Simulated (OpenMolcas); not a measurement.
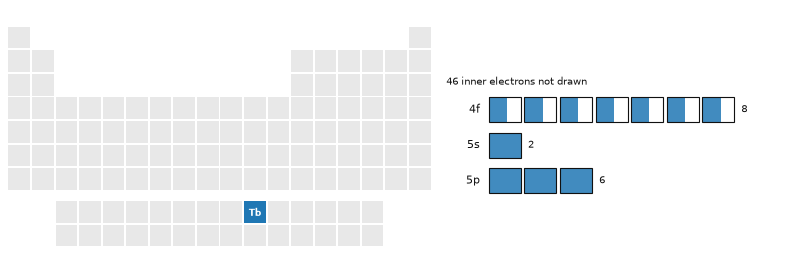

Left, the place of terbium in the periodic table; right, the outer shells of the leading configuration of the lowest level: a box for each of the 2l + 1 orbitals, shaded by the share of the shell that is filled, with the electron count at the right.

Tb³⁺: multiconfigurational calculation (part 1 of 2)

- system: Tb³⁺.
- method: state-averaged CASSCF, active space 8 electrons in the shell 4f, basis ANO-RCC-VDZP, DKH2 scalar Hamiltonian, spin-orbit coupling by RASSI with atomic mean-field integrals (OpenMolcas)

The input:
```
&GATEWAY
Coord
1

Tb 0.0 0.0 0.0
Basis=ANO-RCC-VDZP
Group=XYZ
NoMove
AngMom=0.0 0.0 0.0
AMFI
&SEWARD
&RASSCF
FileOrb=start.orb
Symmetry=1
Spin=7
nActEl=8 0 0
Inactive=15 12
Ras2=0 7
CIRoot=7 7 1
SDav=7
CIMx=300
Iter=120 100
PrWF=0.3
OrbListing=Nothing
MaxOrb=0
Atom
>>> COPY $Project.JobIph JOB001
&RASSCF
FileOrb=start.orb
Symmetry=1
Spin=5
nActEl=8 0 0
Inactive=15 12
Ras2=0 7
CIRoot=140 140 1
SDav=140
CIMx=300
Iter=120 100
PrWF=0.3
OrbListing=Nothing
MaxOrb=0
Atom
>>> COPY $Project.JobIph JOB002
&RASSCF
FileOrb=start.orb
Symmetry=1
Spin=3
nActEl=8 0 0
Inactive=15 12
Ras2=0 7
CIRoot=588 588 1
SDav=588
CIMx=300
Iter=120 100
PrWF=0.3
OrbListing=Nothing
MaxOrb=0
Atom
>>> COPY $Project.JobIph JOB003
&RASSCF
FileOrb=start.orb
Symmetry=1
Spin=1
nActEl=8 0 0
Inactive=15 12
Ras2=0 7
CIRoot=490 490 1
SDav=490
CIMx=300
Iter=120 100
PrWF=0.3
OrbListing=Nothing
MaxOrb=0
Atom
>>> COPY $Project.JobIph JOB004
&RASSI
NrOfJobIphs=4 7 126 308 173
1 2 3 4 5 6 7
1 2 3 4 5 6 7 8 9 10 11 12 13 14 15 16 17 18 19 20 21 22 23 24 25 26 27
28 29 30 31 32 33 34 35 36 37 38 39 40 41 42 43 44 45 46 47 48 49 50 51
52 53 54 55 56 57 58 59 60 61 62 63 64 65 66 67 68 69 70 71 72 73 74 75
76 77 78 79 80 81 82 83 84 85 86 87 88 89 90 91 92 93 94 95 96 97 98 99
100 101 102 103 104 105 106 107 108 109 110 111 112 113 114 115 116 117
118 119 120 121 122 123 124 125 126
1 2 3 4 5 6 7 8 9 10 11 12 13 14 15 16 17 18 19 20 21 22 23 24 25 26 27
28 29 30 31 32 33 34 35 36 37 38 39 40 41 42 43 44 45 46 47 48 49 50 51
52 53 54 55 56 57 58 59 60 61 62 63 64 65 66 67 68 69 70 71 72 73 74 75
76 77 78 79 80 81 82 83 84 85 86 87 88 89 90 91 92 93 94 95 96 97 98 99
100 101 102 103 104 105 106 107 108 109 110 111 112 113 114 115 116 117
118 119 120 121 122 123 124 125 126 127 128 129 130 131 132 133 134 135
136 137 138 139 140 141 142 143 144 145 146 147 148 149 150 151 152 153
154 155 156 157 158 159 160 161 162 163 164 165 166 167 168 169 170 171
172 173 174 175 176 177 178 179 180 181 182 183 184 185 186 187 188 189
190 191 192 193 194 195 196 197 198 199 200 201 202 203 204 205 206 207
208 209 210 211 212 213 214 215 216 217 218 219 220 221 222 223 224 225
226 227 228 229 230 231 232 233 234 235 236 237 238 239 240 241 242 243
244 245 246 247 248 249 250 251 252 253 254 255 256 257 258 259 260 261
262 263 264 265 266 267 268 269 270 271 272 273 274 275 276 277 278 279
280 281 282 283 284 285 286 287 288 289 290 291 292 293 294 295 296 297
298 299 300 301 302 303 304 305 306 307 308
1 2 3 4 5 6 7 8 9 10 11 12 13 14 15 16 17 18 19 20 21 22 23 24 25 26 27
28 29 30 31 32 33 34 35 36 37 38 39 40 41 42 43 44 45 46 47 48 49 50 51
52 53 54 55 56 57 58 59 60 61 62 63 64 65 66 67 68 69 70 71 72 73 74 75
76 77 78 79 80 81 82 83 84 85 86 87 88 89 90 91 92 93 94 95 96 97 98 99
100 101 102 103 104 105 106 107 108 109 110 111 112 113 114 115 116 117
118 119 120 121 122 123 124 125 126 127 128 129 130 131 132 133 134 135
136 137 138 139 140 141 142 143 144 145 146 147 148 149 150 151 152 153
154 155 156 157 158 159 160 161 162 163 164 165 166 167 168 169 170 171
172 173
IphNames
JOB001
JOB002
JOB003
JOB004
EJob
SpinOrbit
DIPRint=1.0
SOCoupling=1000.0
Subsets=2
Property=9
'ANGMOM' 1 'ANGMOM' 2 'ANGMOM' 3 'MLTPL  1' 1 'MLTPL  1' 2 'MLTPL  1' 3
'AMFI' 1 'AMFI' 2 'AMFI' 3
SOProperty=3
'ANGMOM' 1 'ANGMOM' 2 'ANGMOM' 3
```

The file start.orb holds starting orbitals from an earlier step. A driver script formed the levels outside the program, from RASSI's spin-orbit matrix and the active-space energies, averaged over the components of each term or state.

Command:
```bash
OMP_NUM_THREADS=1 MOLCAS_MEM=3942 MOLCAS_PROJECT=a pymolcas a.inp > a.log  # once for each step of the input, in one work folder
```

The program's output (extracts):
```
--- SEWARD ---
Basis set label: TB.ANO-RCC...7S6P4D2F1G.

      Electronic valence basis set:
      ------------------
      Associated Effective Charge  65.000000 au
      Associated Actual Charge     65.000000 au
      Nuclear Model: Point charge

      Shell  nPrim  nBasis  Cartesian Spherical Contaminant
         s      25       7        X
         p      22       6        X
         d      15       4                 X
         f      11       2                 X
         g       4       1                 X
                  Relativistic Douglas-Kroll-Hess integrals:
                    - DKH order of Hamiltonian: 2
                    - DKH order of Properties : 0
                  Atomic mean-field integrals
--- RASSCF ---
Wave function specifications:
      -----------------------------

      Number of closed shell electrons          54
      Number of electrons in active shells       8
      Max number of holes in RAS1 space          0
      Max nr of electrons in RAS3 space          0
      Number of inactive orbitals               27
      Number of active orbitals                  7
      Number of secondary orbitals              34
      Spin quantum number                      3.0
      State symmetry                             1
Orbital specifications:
      -----------------------

      Symmetry species                           1   2
                                                ag  au
      Frozen orbitals                            0   0
      Inactive orbitals                         15  12
      Active orbitals                            0   7
      RAS1 orbitals                              0   0
      RAS2 orbitals                              0   7
      RAS3 orbitals                              0   0
      Secondary orbitals                        21  13
      Deleted orbitals                           0   0
      Number of basis functions                 36  32
      Number of CSFs                             7
      Number of root(s) required                 7
      Iter CI   SX   CI       RASSCF       Energy    max ROT     max BLB   max BLB  Level Ln srch  Step   QN
          iter iter root      energy       change     param      element    value   shift minimum  type update
 Nr of preliminary CI iterations:   1
      Total energies have been shifted. Add               -11000.00 au
        1   1    7    0  -697.25288578    0.00E+00  -7.37E-02   10  23 2 -2.45E-01*  0.00   0.00    SX    NO
        2   1    7    0  -697.30764782   -5.48E-02*  7.32E-02   19  32 2 -1.96E-01*  0.00   0.00    SX    NO
        3   1    7    0  -697.31006804   -2.42E-03* -6.78E-02   16  29 2  2.02E-01*  0.00   0.00    SX    NO
        4   1    7    0  -697.32379637   -1.37E-02*  6.46E-02   19  32 2 -1.72E-01*  0.00   0.00    SX    NO
        5   1    7    0  -697.32335853    4.38E-04* -1.99E-02   19  32 2  1.83E-01*  0.00   0.50    LS   YES
        6   1    7    0  -697.37272686   -4.94E-02* -2.19E-02   19  32 2  6.90E-02*  0.00   1.61    SX   YES
        7   1    7    0  -697.37622042   -3.49E-03*  1.71E-02   13  26 2 -5.03E-02*  0.00   0.57    SX   YES
        8   1    7    0  -697.37758914   -1.37E-03* -1.46E-02   19  32 2  4.34E-02*  0.00   0.54    SX   YES
        9   1    7    0  -697.37851102   -9.22E-04*  1.27E-02   13  26 2 -3.63E-02*  0.00   0.54    SX   YES
       10   1    6    0  -697.37899912   -4.88E-04* -1.13E-02   13  26 2  3.29E-02*  0.00   0.53    SX   YES
        ...
       86   1    6    0  -697.38080657    1.09E-08* -2.11E-03   13  26 2  8.21E-03*  0.00   0.50    SX   YES
       87   1    6    0  -697.38090811   -1.02E-04*  6.06E-04   13  26 2 -3.31E-03*  0.00   0.71    QN   YES
       88   1    3    0  -697.38092796   -1.98E-05*  8.45E-07   11  24 2  6.21E-06   0.00   1.00    QN   YES
       89   1    3    0  -697.38092796   -2.55E-11  -1.13E-07   12  25 2  6.10E-07   0.00   2.50    QN   YES
      Convergence after 89 iterations
       90   1    3    0  -697.38092796   -1.82E-11  -1.13E-07    8  24 2 -1.42E-08   0.00   2.50    QN   YES
      Natural orbitals and occupation numbers for root  1
      sym 2:   1.000000   1.000000   1.000000   2.000000   1.000000   1.000000   1.000000
      Natural orbitals and occupation numbers for root  2
      sym 2:   1.000000   1.000000   1.000000   2.000000   1.000000   1.000000   1.000000
      Natural orbitals and occupation numbers for root  3
      sym 2:   1.000000   1.000000   1.000000   1.000000   1.000000   2.000000   1.000000
::    RASSCF root number  1 Total energy: -11697.38092796
::    RASSCF root number  2 Total energy: -11697.38092796
::    RASSCF root number  3 Total energy: -11697.38092796
::    RASSCF root number  4 Total energy: -11697.38092796
::    RASSCF root number  5 Total energy: -11697.38092796
::    RASSCF root number  6 Total energy: -11697.38092796
::    RASSCF root number  7 Total energy: -11697.38092796
--- RASSCF ---
Wave function specifications:
      -----------------------------

      Number of closed shell electrons          54
      Number of electrons in active shells       8
      Max number of holes in RAS1 space          0
      Max nr of electrons in RAS3 space          0
      Number of inactive orbitals               27
      Number of active orbitals                  7
      Number of secondary orbitals              34
      Spin quantum number                      2.0
      State symmetry                             1
Orbital specifications:
      -----------------------

      Symmetry species                           1   2
                                                ag  au
      Frozen orbitals                            0   0
      Inactive orbitals                         15  12
      Active orbitals                            0   7
      RAS1 orbitals                              0   0
      RAS2 orbitals                              0   7
      RAS3 orbitals                              0   0
      Secondary orbitals                        21  13
      Deleted orbitals                           0   0
      Number of basis functions                 36  32
      Number of CSFs                           140
      Number of root(s) required               140
      Iter CI   SX   CI       RASSCF       Energy    max ROT     max BLB   max BLB  Level Ln srch  Step   QN
          iter iter root      energy       change     param      element    value   shift minimum  type update
 Nr of preliminary CI iterations:   1
      Total energies have been shifted. Add               -11000.00 au
        1   1    2    0  -697.14590987    0.00E+00   7.76E-03   18  31 2 -2.09E-02*  0.00   0.00    SX    NO
        2   1    6    0  -697.14625094   -3.41E-04*  5.40E-03    7  23 2  1.50E-02*  0.00   0.00    SX    NO
        3   1    6    0  -697.14623002    2.09E-05*  5.97E-03   18  31 2 -1.61E-02*  0.00   0.00    SX    NO
        4   1    6    0  -697.14619210    3.79E-05*  6.13E-03   18  31 2  1.66E-02*  0.00   0.00    SX    NO
        5   1    6    0  -697.14615992    3.22E-05*  4.34E-03   18  31 2 -1.71E-02*  0.00   0.49    SX   YES
        6   1    5    0  -697.14660484   -4.45E-04*  1.21E-03   18  31 2  6.76E-03*  0.00   0.72    QN   YES
        7   1    4    0  -697.14668615   -8.13E-05* -1.65E-05   18  31 2  8.49E-05   0.00   1.01    QN   YES
        8   1    3    0  -697.14668616   -1.16E-08*  3.54E-07   12  23 2  2.36E-06   0.00   1.00    QN   YES
        9   1    2    0  -697.14668616   -1.82E-12   5.71E-08   12  23 2  3.33E-07   0.00   0.45    QN   YES
      Convergence after  9 iterations
       10   1    2    0  -697.14668616    7.28E-12   5.71E-08   15  16 1 -2.03E-08   0.00   0.45    QN   YES
      Natural orbitals and occupation numbers for root  1
      sym 2:   1.065300   1.214053   1.180248   1.123467   1.136343   1.217082   1.063508
      Natural orbitals and occupation numbers for root  2
      sym 2:   1.180248   1.218058   1.215274   1.067034   1.064857   1.133949   1.120581
      Natural orbitals and occupation numbers for root  3
      sym 2:   1.051557   1.194309   1.166021   1.180248   1.051475   1.199879   1.156511
::    RASSCF root number  1 Total energy: -11697.26464565
::    RASSCF root number  2 Total energy: -11697.26464565
::    RASSCF root number  3 Total energy: -11697.26464565
::    RASSCF root number  4 Total energy: -11697.26464565
::    RASSCF root number  5 Total energy: -11697.26464565
::    RASSCF root number  6 Total energy: -11697.24794183
::    RASSCF root number  7 Total energy: -11697.24794183
::    RASSCF root number  8 Total energy: -11697.24794183
::    RASSCF root number  9 Total energy: -11697.24794183
::    RASSCF root number 10 Total energy: -11697.24794183
::    RASSCF root number 11 Total energy: -11697.24794183
::    RASSCF root number 12 Total energy: -11697.24794183
::    RASSCF root number 13 Total energy: -11697.24794183
::    RASSCF root number 14 Total energy: -11697.24794183
::    RASSCF root number 15 Total energy: -11697.24794183
::    RASSCF root number 16 Total energy: -11697.24794183
::    RASSCF root number 17 Total energy: -11697.24794183
::    RASSCF root number 18 Total energy: -11697.24794183
::    RASSCF root number 19 Total energy: -11697.24794183
::    RASSCF root number 20 Total energy: -11697.24794183
::    RASSCF root number 21 Total energy: -11697.24794183
::    RASSCF root number 22 Total energy: -11697.24794183
::    RASSCF root number 23 Total energy: -11697.24190584
::    RASSCF root number 24 Total energy: -11697.24190584
::    RASSCF root number 25 Total energy: -11697.24190584
::    RASSCF root number 26 Total energy: -11697.24190584
::    RASSCF root number 27 Total energy: -11697.24190584
::    RASSCF root number 28 Total energy: -11697.24190584
::    RASSCF root number 29 Total energy: -11697.24190584
::    RASSCF root number 30 Total energy: -11697.24190584
--- RASSCF ---
Wave function specifications:
      -----------------------------

      Number of closed shell electrons          54
      Number of electrons in active shells       8
      Max number of holes in RAS1 space          0
      Max nr of electrons in RAS3 space          0
      Number of inactive orbitals               27
      Number of active orbitals                  7
      Number of secondary orbitals              34
      Spin quantum number                      1.0
      State symmetry                             1
Orbital specifications:
      -----------------------

      Symmetry species                           1   2
                                                ag  au
      Frozen orbitals                            0   0
      Inactive orbitals                         15  12
      Active orbitals                            0   7
      RAS1 orbitals                              0   0
      RAS2 orbitals                              0   7
      RAS3 orbitals                              0   0
      Secondary orbitals                        21  13
      Deleted orbitals                           0   0
      Number of basis functions                 36  32
      Number of CSFs                           588
      Number of root(s) required               588
      Iter CI   SX   CI       RASSCF       Energy    max ROT     max BLB   max BLB  Level Ln srch  Step   QN
          iter iter root      energy       change     param      element    value   shift minimum  type update
 Nr of preliminary CI iterations:   1
      Total energies have been shifted. Add               -11000.00 au
        1   1    2    0  -696.99104112    0.00E+00   4.97E-03   16  29 2 -1.34E-02*  0.00   0.00    SX    NO
        2   1    5    0  -696.99119016   -1.49E-04* -3.48E-03    7  23 2  9.96E-03*  0.00   0.00    SX    NO
        3   1    5    0  -696.99117878    1.14E-05*  3.86E-03   16  29 2 -1.04E-02*  0.00   0.00    SX    NO
        4   1    5    0  -696.99116074    1.80E-05* -3.98E-03   16  29 2  1.08E-02*  0.00   0.00    SX    NO
        5   1    5    0  -696.99114370    1.70E-05*  2.86E-03   16  29 2 -1.12E-02*  0.00   0.49    SX   YES
        6   1    5    0  -696.99134406   -2.00E-04*  8.18E-04   16  29 2  4.57E-03*  0.00   0.71    QN   YES
        7   1    4    0  -696.99138364   -3.96E-05*  7.55E-06   16  29 2  3.93E-05   0.00   1.01    QN   YES
        8   1    2    0  -696.99138364   -2.68E-09  -1.59E-07   12  23 2  1.04E-06   0.00   1.00    QN   YES
      Convergence after  8 iterations
        9   1    2    0  -696.99138364   -2.00E-11  -1.59E-07    7  23 2 -1.50E-07   0.00   1.00    QN   YES
      Natural orbitals and occupation numbers for root  1
      sym 2:   1.136803   1.136803   1.142857   1.147700   1.146489   1.142857   1.146489
      Natural orbitals and occupation numbers for root  2
      sym 2:   1.136803   1.147700   1.136803   1.142857   1.146489   1.142857   1.146489
      Natural orbitals and occupation numbers for root  3
      sym 2:   1.146489   1.146489   1.142857   1.136803   1.136803   1.142857   1.147700
::    RASSCF root number  1 Total energy: -11697.16667743
::    RASSCF root number  2 Total energy: -11697.16667743
::    RASSCF root number  3 Total energy: -11697.16667743
::    RASSCF root number  4 Total energy: -11697.16087104
::    RASSCF root number  5 Total energy: -11697.16087104
::    RASSCF root number  6 Total energy: -11697.16087104
::    RASSCF root number  7 Total energy: -11697.16087104
::    RASSCF root number  8 Total energy: -11697.16087104
::    RASSCF root number  9 Total energy: -11697.16087104
::    RASSCF root number 10 Total energy: -11697.16087104
::    RASSCF root number 11 Total energy: -11697.16087104
::    RASSCF root number 12 Total energy: -11697.16087104
::    RASSCF root number 13 Total energy: -11697.16087104
::    RASSCF root number 14 Total energy: -11697.16087104
::    RASSCF root number 15 Total energy: -11697.16087104
::    RASSCF root number 16 Total energy: -11697.16087104
::    RASSCF root number 17 Total energy: -11697.16087104
::    RASSCF root number 18 Total energy: -11697.16087104
::    RASSCF root number 19 Total energy: -11697.16087104
::    RASSCF root number 20 Total energy: -11697.16087104
::    RASSCF root number 21 Total energy: -11697.16087104
::    RASSCF root number 22 Total energy: -11697.16087104
::    RASSCF root number 23 Total energy: -11697.16087104
::    RASSCF root number 24 Total energy: -11697.16087104
::    RASSCF root number 25 Total energy: -11697.16087104
::    RASSCF root number 26 Total energy: -11697.16087104
::    RASSCF root number 27 Total energy: -11697.15636073
::    RASSCF root number 28 Total energy: -11697.15636073
::    RASSCF root number 29 Total energy: -11697.15636073
::    RASSCF root number 30 Total energy: -11697.15636073
```

(Continued in part 2.) Outcome of the run: converged.

Run time: the OpenMolcas run behind this took 13 min (wall time) on one thread (processor not recorded).
